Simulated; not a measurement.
# Screening in Bi2Te3 (Tellurobismuthite)

Wanted: ε∞ of Bi2Te3 (Tellurobismuthite) from perturbation theory and the RPA step of G0W0, with cost.

Main program and level: unnamed code; linear response on PBE, plane waves, PAW.

### 1. Starting point

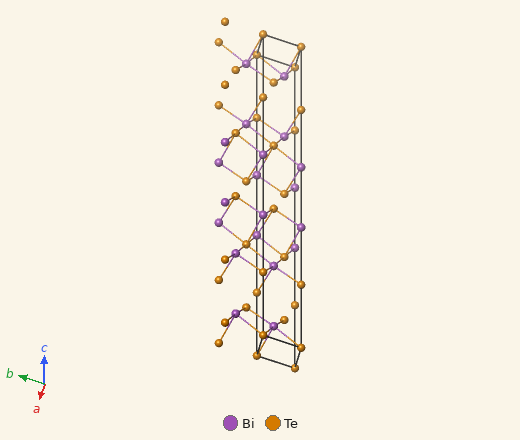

The starting structure, seen from a free direction (bismuth purple, tellurium orange). 1×2×1 cells are drawn. This picture shows the conventional cell, with its axes. Bonds to atoms that aren't drawn are left out. Some periodic images of atoms are drawn too.

The cell and positions come from the Crystallography Open Database and are kept as given unless a step says otherwise. Spin-orbit coupling is left out unless a step names it. The default PAW set here is soft_2. Its files were made with PBE.

### 2. Response to a homogeneous field

The response to a uniform field gives ε∞, a yardstick for the screening that GW builds on its mesh.

This step: dielectric response by perturbation theory, PBE, plane waves, PAW.

input.yaml

```yaml
crystal:
  lattice:
    - [2.193, 1.2661291403, 10.1656666667]
    - [-2.193, 1.2661291403, 10.1656666667]
    - [0.0, -2.5322582807, 10.1656666667]
  atoms:
    - { symbol: Bi, position: [0.4, 0.4, 0.4] }
    - { symbol: Bi, position: [0.6, 0.6, 0.6] }
    - { symbol: Te, position: [0.0, 0.0, 0.0] }
    - { symbol: Te, position: [0.2095, 0.2095, 0.2095] }
    - { symbol: Te, position: [0.7905, 0.7905, 0.7905] }
kpoints:
  mp_grid: { grid: [6, 6, 6] }
hamiltonian:
  xc: pbe
scf:
  occupations: { method: fixed }
dielectric: {}
```

Started as:

```bash
> dft run input.yaml --threads 3 --pin off --max-ram 64512MiB --backend cuda --events-out ev --progress --plain --runs-dir out --devices 1 --max-vram 24GiB  # rebuilt from the run's record
```

Numbers of over 12 decimals in the logs are rounded to 6 here.

The log of the run:

```text
GPUs: using 1 of 1 available (devices: 1).
Engine: dft, x86_64-unknown-linux-gnu
Pseudopotentials: kind: paw
Pseudopotential: Bi, paw, valence charge 15, recommended cutoff 420 eV (normal), Bi.paw
Pseudopotential: Te, paw, valence charge 16, recommended cutoff 420 eV (normal), Te.paw
Functional definition: PBE
  parameter kappa = 0.804
  parameter beta = 0.066725
  exchange = pbe_x(kappa = kappa, mu = beta*pi^2/3)
  correlation = pbe_c(beta = beta)
device memory: the entry about to start is reckoned to put 8.3 GiB on a device that reports 66.1 GiB free (of which the cap on the GPU budget leaves the run 24.0 GiB)
GPU FFT provider: cuFFT
GPU libraries: cuBLAS 13.8.2, cuFFT 12.4.0, cuSOLVER 12.3.4
Crystal: 5 atoms, lattice volume = 169.357 Å³
Basis set: ecut = 420 eV, 3345 PW (Γ), exchange–correlation on 144×144×144 points (8 copies of the dense FFT grid, shifted against one another)
Bands: 47, of which v1, the nominal top of the filled ones, is band 39 counted from 1 (38 counted from 0)
Symmetry: 12 space group operations
k-points: 68 of 216 (irreducible under 2 space group operations, time reversal used)
Non-local potential: Bi, projectors of the file, l = 0: 2, l = 1: 2, l = 2: 2, l = 3: 2
Non-local potential: Te, projectors of the file, l = 0: 2, l = 1: 2, l = 2: 2, l = 3: 2
PAW form: soft (Blöchl's): semilocal exchange-correlation on the pseudo side does not see the compensation charge
PAW one-centre angular grid: Bi, 590 points (default); XC on 64 Gauss nodes
PAW one-centre angular grid: Te, 590 points (default); XC on 64 Gauss nodes
Initial density: superposition of atomic densities (neutral atoms: chi_scale 0, normalization atom), corrected by the library's trained network
Initial wavefunctions: pseudopotential atomic-orbital guess
GPU buffer pool allocated for 373248 grid points (all kernels)
GPU transforms: local potential and band sums: pruned to the plane-wave sphere, on 72×72×72
Functional: x = pbe(κ = 0.804, μ = 0.219515), c = pbe(β = 0.066725)
SCF iter   1: F=—  HF=-45734.110078 eV  |F-HF|=—  |Δ(HF+E_count)|=         —  Δρ=9.79e-4  dr2=2.37e-3  ethr=1.77e-3  ⟨swp⟩=5.0  Hψ=10971  notcnv=0  defer=383
preconditioner: auto → Resta (q_TF=auto, 2.398 Å⁻¹)  ε∞=4.2  [insulator: Δε(μ)=0.295 eV  Ē_g=8.427 eV  n_scr=42 (ndim 8)  ℏωp=15.1 eV  f_vac=0.015  ε∞_Penn≈4.2]
SCF iter   2: F=—  HF=-45734.108001 eV  |F-HF|=—  |Δ(HF+E_count)|=   2.08e-3  Δρ=5.14e-4  dr2=5.72e-4  ethr=3.04e-6  ⟨swp⟩=3.0  Hψ=6784  notcnv=0  defer=404
SCF iter   3: F=—  HF=-45734.108341 eV  |F-HF|=—  |Δ(HF+E_count)|=   3.40e-4  Δρ=2.28e-4  dr2=2.58e-4  ethr=7.33e-7  ⟨swp⟩=2.2  Hψ=5119  notcnv=0  defer=404
SCF iter   4: F=—  HF=-45734.108482 eV  |F-HF|=—  |Δ(HF+E_count)|=   1.41e-4  Δρ=9.16e-5  dr2=2.02e-5  ethr=3.31e-7  ⟨swp⟩=1.9  Hψ=3496  notcnv=0  defer=375
SCF iter   5: F=—  HF=-45734.108229 eV  |F-HF|=—  |Δ(HF+E_count)|=   2.53e-4  Δρ=3.78e-5  dr2=3.23e-6  ethr=2.59e-8  ⟨swp⟩=2.0  Hψ=4058  notcnv=0  defer=301
SCF iter   6: F=—  HF=-45734.108669 eV  |F-HF|=—  |Δ(HF+E_count)|=   4.40e-4  Δρ=9.79e-6  dr2=1.94e-7  ethr=4.14e-9  ⟨swp⟩=3.0  Hψ=5758  notcnv=0  defer=239
SCF iter   7: F=—  HF=-45734.108669 eV  |F-HF|=—  |Δ(HF+E_count)|=   2.78e-7  Δρ=2.39e-6  dr2=1.81e-8  ethr=2.49e-10  ⟨swp⟩=2.0  Hψ=4058  notcnv=0  defer=239
SCF iter   8: F=—  HF=-45734.108669 eV  |F-HF|=—  |Δ(HF+E_count)|=   1.39e-8  Δρ=7.94e-7  dr2=1.31e-9  ethr=2.32e-11  ⟨swp⟩=2.8  Hψ=4823  notcnv=0  defer=239
SCF iter   9: F=-45734.108669 eV  HF=-45734.108669 eV  |F-HF|=0.00e0  |Δ(HF+E_count)|=   1.94e-9  Δρ=2.38e-7  dr2=8.46e-11  ethr=1.00e-12  ⟨swp⟩=11.1  Hψ=16684  notcnv=0
SCF 1 converged in 9 iterations: F = -45734.108669 eV  dr2 = 8.46e-11
  greatest PAW one-centre occupation: 0.998 electrons in one spin orbital (limit 2), on the Te atom at site 3 (counted from 0), in its partial waves of l = 2
the response reads at least the filled bands of the reference SCF and the lowest empty band at each k-point, and that SCF's band table does not vouch for those bands. The notice of the band table in this run's record says why
device memory: the entry about to start is reckoned to put 1.3 GiB on a device that reports 66.0 GiB free (of which the cap on the GPU budget leaves the run 23.8 GiB)
NSCF: frozen V_eff on 1 k-points
device memory: the entry about to start is reckoned to put 1.3 GiB on a device that reports 65.9 GiB free (of which the cap on the GPU budget leaves the run 23.8 GiB)
NSCF: frozen V_eff on 1 k-points
device memory: the entry about to start is reckoned to put 1.3 GiB on a device that reports 65.9 GiB free (of which the cap on the GPU budget leaves the run 23.8 GiB)
NSCF: frozen V_eff on 1 k-points
device memory: the entry about to start is reckoned to put 1.3 GiB on a device that reports 65.9 GiB free (of which the cap on the GPU budget leaves the run 23.8 GiB)
NSCF: frozen V_eff on 1 k-points
device memory: the entry about to start is reckoned to put 1.3 GiB on a device that reports 65.9 GiB free (of which the cap on the GPU budget leaves the run 23.8 GiB)
NSCF: frozen V_eff on 1 k-points
device memory: the entry about to start is reckoned to put 0.1 GiB (of the 0.4 GiB reckoned in all, the device holds 0.3 GiB already) on a device that reports 65.9 GiB free (of which the cap on the GPU budget leaves the run 23.8 GiB)
device memory: the entry about to start is reckoned to put 5.2 GiB (of the 5.5 GiB reckoned in all, the device holds 0.3 GiB already) on a device that reports 65.8 GiB free (of which the cap on the GPU budget leaves the run 23.8 GiB)
DFPT response loops at Γ: preconditioner auto → Resta (q_TF=auto, 2.398 Å⁻¹)  ε∞=14.3 (no band partly filled); β = 1.00, the filter's whole step (`scf.mixing.beta` (0.50) is not read by the response loops at its default; to damp them type it under 1.00, their step now; it binds the ground state too); Broyden in place of MSR1
── the response to a field inside a basis, on 12×12×12 k-points: an SCF that follows is theirs, and a resumed run solves both again ──
device memory: the entry about to start is reckoned to put 1.7 GiB on a device that reports 65.6 GiB free (of which the cap on the GPU budget leaves the run 23.8 GiB)
GPU FFT provider: cuFFT
GPU libraries: cuBLAS 13.8.2, cuFFT 12.4.0, cuSOLVER 12.3.4
Bands: 40, of which v1, the nominal top of the filled ones, is band 39 counted from 1 (38 counted from 0)
k-points: 182
Initial density: handed on by an earlier stage of this run
Initial wavefunctions: pseudopotential atomic-orbital guess (no wavefunctions were taken with the density)
GPU buffer pool allocated for 373248 grid points (all kernels)
GPU transforms: band sums: pruned to the plane-wave sphere, on 72×72×72
Eigensolver: Dense (182 Hₖ)
SCF iter   1: F=—  HF=-45733.964868 eV  |F-HF|=—  |Δ(HF+E_count)|=         —  Δρ=2.53e-4  dr2=1.61e-4  ethr=1.00e-1
preconditioner: auto → Resta (q_TF=auto, 2.398 Å⁻¹)  ε∞=6.2  [insulator: Δε(μ)=0.295 eV  Ē_g=6.590 eV  n_scr=42 (ndim 8)  ℏωp=15.1 eV  f_vac=0.015  ε∞_Penn≈6.2]
SCF iter   2: F=—  HF=-45733.964856 eV  |F-HF|=—  |Δ(HF+E_count)|=   1.19e-5  Δρ=1.36e-4  dr2=3.77e-5  ethr=2.06e-7
SCF iter   3: F=—  HF=-45733.964856 eV  |F-HF|=—  |Δ(HF+E_count)|=   2.73e-7  Δρ=4.15e-5  dr2=9.24e-6  ethr=4.84e-8
SCF iter   4: F=—  HF=-45733.964855 eV  |F-HF|=—  |Δ(HF+E_count)|=   3.49e-7  Δρ=1.37e-5  dr2=5.53e-7  ethr=1.18e-8
SCF iter   5: F=-45733.964856 eV  HF=-45733.964856 eV  |F-HF|=1.93e-8  |Δ(HF+E_count)|=   2.13e-7  Δρ=4.08e-6  dr2=4.53e-8  ethr=7.09e-10
SCF 1 converged in 5 iterations: F = -45733.964856 eV  dr2 = 4.53e-8
  greatest PAW one-centre occupation: 0.998 electrons in one spin orbital (limit 2), on the Te atom at site 4 (counted from 0), in its partial waves of l = 2
device memory: the entry about to start is reckoned to put 0.1 GiB (of the 0.8 GiB reckoned in all, the device holds 0.7 GiB already) on a device that reports 64.6 GiB free (of which the cap on the GPU budget leaves the run 23.2 GiB)
device memory: the entry about to start is reckoned to put 10.5 GiB on a device that reports 64.7 GiB free (of which the cap on the GPU budget leaves the run 23.1 GiB)
DFPT response loops at Γ: preconditioner auto → Resta (q_TF=auto, 2.398 Å⁻¹)  ε∞=14.4 (no band partly filled); β = 1.00, the filter's whole step (`scf.mixing.beta` (0.50) is not read by the response loops at its default; to damp them type it under 1.00, their step now; it binds the ground state too); Broyden in place of MSR1
SCF converged after 9 iterations
Free energy (F): -45734.108669 eV
Harris-Foulkes:  -45734.108669 eV  (|F-HF|=0.00e0)
Internal energy: -45734.108669 eV  (E = F + TS)
E sigma→0 (E₀):  -45734.108669 eV
Fermi energy:    9.317625 eV
--- Per-component energies (eV) ---
  E_band       = -991.203247
  E_kinetic    = 1144.356829
  E_local      = -6864.286473  (includes V_loc(G=0)·N_el)
  E_nonlocal   = 191.558734
  E_hartree    = 3425.224088
  E_xc         = -676.520989
  E_vxc        = -601.947963  (∫ρ·V_xc dr)
  E_paw        = -35312.415726  (= ΣΔE_a)
  E_vpaw       = -1711.331379  (= ΣTr[D̂ρ^β])
  E_aug_tail   = -0.001460  (compensation charges beyond the density's cutoff)
  E_ewald      = -7642.023672
  E_smearing   = -0.000000  (= −TS)
  E_closure    = -0.000000  (closes the sum)
  Σ components = -45734.108669   (vs F -45734.108669, Δ=0.00e0)
--- Band table (eV; the first three rows and the last of 68) ---
  k-point 0: bands = [... 35 lower, 7.6100, 8.4485, 8.4485, 9.3176, 9.6096, 9.9687, 9.9687, 11.2879, ... 4 higher]
  k-point 1: bands = [... 35 lower, 7.8743, 8.2304, 8.3334, 8.7676, 10.4825, 10.6847, 10.8197, 11.3400, ... 4 higher]
  k-point 2: bands = [... 35 lower, 6.7631, 7.9078, 8.3819, 8.7047, 10.1797, 10.5792, 11.1348, 12.0572, ... 4 higher]
  k-point 67: bands = [... 35 lower, 7.9047, 8.1573, 8.1573, 8.8751, 10.1606, 10.4508, 10.4508, 10.9608, ... 4 higher]
--- Dielectric response (ions clamped): 3 representative field directions + reference, inside a basis on a mesh of 1728 k-points (Σ response iterations 18) ---
  ε∞ (high-frequency dielectric tensor):
       41.743277     0.000000    -0.000000
        0.000000    41.743277     0.000000
       -0.000000     0.000000    33.581766
  Born effective charges Z* (e; rows j = field, columns β = displacement):
    site 0:
         7.86066    0.00000   -0.00000
         0.00000    7.86066    0.00000
        -0.00000    0.00000    4.43057
    site 1:
         7.86066    0.00000   -0.00000
         0.00000    7.86066    0.00000
        -0.00000    0.00000    4.43057
    site 2:
        -6.64371   -0.00000    0.00000
        -0.00000   -6.64371   -0.00000
         0.00000   -0.00000   -6.09529
    site 3:
        -4.53880   -0.00000    0.00000
        -0.00000   -4.53880   -0.00000
         0.00000   -0.00000   -1.38293
    site 4:
        -4.53880   -0.00000    0.00000
        -0.00000   -4.53880   -0.00000
         0.00000   -0.00000   -1.38293
  Z* charge neutrality: 2.120e-2 e pre-enforcement
  solved inside a basis spanned on kpoints, on 12×12×12 k-points transformed towards the longest dipole: ε∞ is read to err by 2.5e-1, Z* by 6.8e-2 e (field_mesh: kpoints solves on kpoints); Z* is corrected for what the basis lacks
```

The job ended after 1.9 min (1 × NVIDIA H100 80GB HBM3 (shared by 3 runs) with 3 threads of AMD EPYC 7R13 (Zen 3), shared host; peak memory 6.4 GiB; 4.3 min of CPU time).

In the SCF lines HF is the Harris–Foulkes energy and dr2 the Hartree energy of the density residual, in eV; the loop may stop once dr2 is under the threshold and the program's other checks hold. Hψ counts applications of the Hamiltonian.

This step gave:

* stated error of ε∞: 0.25

One over ε∞ averages 0.03, well under the quarter of exact exchange in PBE0, which by this rule of thumb may open the gap too far.

High-frequency dielectric tensor:

```
41.74  0.00  0.00
 0.00 41.74  0.00
 0.00  0.00 33.58
```

Born effective charge (e), principal values of the symmetric part by kind of site:

| atom | atoms with these values | low | middle | high | mean |
| --- | --- | --- | --- | --- | --- |
| Bi1 | 2 | 4.43 | 7.86 | 7.86 | 6.72 |
| Te3 | 1 | -6.64 | -6.64 | -6.10 | -6.46 |
| Te4 | 2 | -4.54 | -4.54 | -1.38 | -3.49 |

In full for Te3:

```
-6.64  0.00  0.00
 0.00 -6.64  0.00
 0.00  0.00 -6.10
```

### 3. RPA screening from the G0W0 run

Now the one-shot GW correction: screening in the RPA, then the self-energy of the levels asked for.

This step: G0W0 on PBE, plane waves, PAW.

Edit input.yaml of step 2 so:

```diff
@@ -12,3 +12,3 @@
 kpoints:
-  mp_grid: { grid: [6, 6, 6] }
+  mp_grid: { grid: [4, 4, 4] }
 hamiltonian:
@@ -17,2 +17,7 @@
   occupations: { method: fixed }
-dielectric: {}
+gw:
+  n_empty_bands: 928
+  ecut_chi: 180.0
+  qp_bands: [v2, c2]
+  qp_kpoints: band_edges
+  screening: { model: contour_deformation }
```

The log of the run:

```text
GPUs: using 1 of 1 available (devices: 1).
[...]
GPU FFT provider: cuFFT
GPU libraries: cuBLAS 13.8.2, cuFFT 12.4.0, cuSOLVER 12.3.4
Crystal: 5 atoms, lattice volume = 169.357 Å³
Basis set: ecut = 420 eV, 3345 PW (Γ)
Bands: 47, of which v1, the nominal top of the filled ones, is band 39 counted from 1 (38 counted from 0)
Symmetry: 12 space group operations
[...]
k-points: 13 of 64
[...]
2    41     10.3731    -9.9764    -3.1526   -12.9172  0.7566    10.1620    10.1613  root
[...]
12    38      8.1598   -15.2913     1.1918   -13.6238  0.7278     7.6743     7.6842  root
    12    39      8.8749   -14.5522     0.1368   -14.0205  0.7475     8.4717     8.4800  root
    12    40     10.1603   -10.2181    -3.2523   -13.2340  0.7493     9.9247     9.9238  root
    12    41     10.4495   -10.2434    -3.3088   -13.3376  0.7443    10.2354    10.2350  root
[key lines of the parts left out:]
SCF converged after 7 iterations
Free energy (F): -45734.111013 eV
Fermi energy:    9.314846 eV
```

It took 88 s on 1 × NVIDIA H100 80GB HBM3 (shared by 3 runs) with 3 threads; peak memory 3.8 GiB; 2.6 min of CPU time.

Numbers from this step:

```
bands summed                                 : 967
RPA ε∞ on this mesh (eigenvalues)            : 47.39, 47.39, 54.40
plane waves in the screening matrix          : 941
G0W0 gap on the mesh                         : 0.5140 eV
k of the valence top                         : 0, 0, 0
k of the conduction bottom                   : 0, 0, 0
starting gap on the mesh                     : 0.2971 eV
least direct G0W0 gap on the computed points : 0.5140 eV
```

The gap on the mesh goes from 0.30 eV to 0.51 eV, a correction of +0.22 eV. Between the two edge states, bare exchange in place of the xc potential would open the gap by 3.07 eV, and correlation takes back 2.85 eV.

Mean over the mesh in bins of 0.25 1/Å. The static inverse dielectric function, diagonal by length of q+G:

| length of q+G (Å⁻¹) | static inverse dielectric function, diagonal |
| --- | --- |
| 0.23 | 0.0534 |
| 0.79 | 0.217 |
| 1.04 | 0.311 |
| 1.50 | 0.473 |
| 1.76 | 0.552 |
| 2.26 | 0.677 |
| 2.52 | 0.726 |
| 3.00 | 0.801 |
| 3.26 | 0.836 |
| 3.75 | 0.893 |
| 4.00 | 0.913 |
| 4.50 | 0.941 |
| 4.75 | 0.951 |
| 5.25 | 0.965 |
| 5.50 | 0.971 |
| 6.00 | 0.980 |
| 6.25 | 0.983 |
| 6.75 | 0.989 |

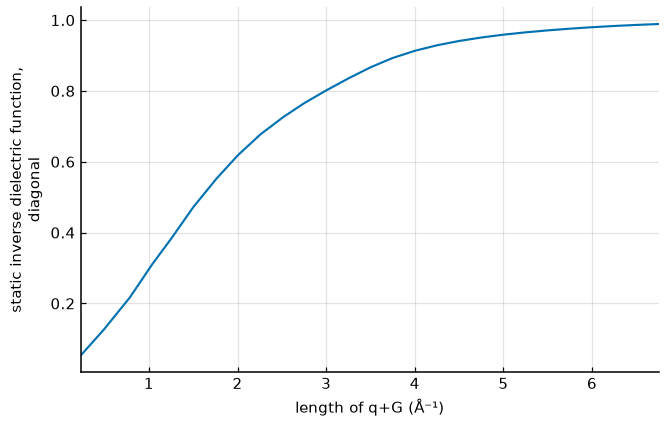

Static inverse dielectric function, diagonal, plotted against length of q+G.

### 4. The values together

Times are wall times on 1 × NVIDIA H100 80GB HBM3 (shared by 3 runs) with 3 threads of AMD EPYC 7R13 (Zen 3), shared host, good to a factor of about two.

| method | mesh | ε∞, low | middle | high | mean | time |
| --- | --- | --- | --- | --- | --- | --- |
| perturbation theory (local fields and xc kernel) | 6×6×6 (response on 1728 points) | 33.58 | 41.74 | 41.74 | 39.02 | 1.9 min |
| RPA with local fields, on the GW mesh | 4×4×4 | 47.39 | 47.39 | 54.40 | 49.73 | 88 s |

### 5. What came out

```
perturbation theory (local fields and xc kernel) : 33.58, 41.74, 41.74
RPA with local fields, on the GW mesh            : 47.39, 47.39, 54.40
```

In words: Mean Born effective charge: Bi1 6.72, Te3 -6.46, Te4 -3.49 e. The RPA values on the 4×4×4 mesh average 1.27 times those of perturbation theory (means 49.73 and 39.02, which can hide unlike anisotropies). Without the xc kernel RPA should lie a little lower; it lies higher here. Perturbation theory sums its response on a denser mesh of its own, so the coarser sum of the GW run is the likely cause. Ions are clamped, so the lattice part of the static constant is not in these numbers.

[Paths, hosts, dates, memory and timing lines, banners, echoed tables and standing remarks are left out of the program output.]

[Logs are printed without paths, hosts, clocks, repeated set-up lines and the standing remarks that a program may print on its own settings, such as how far it seeks lower states.]

[Runs of the session that timed out or met a known fault of the program may be left out.]

[Cells called generated may have been cut or substituted from an entry of the Crystallography Open Database or the Materials Project.]

[Hosts, paths, dates, database ids (printed as entryN), source tags and the programs' standing remarks are cut or masked in the printed files.]
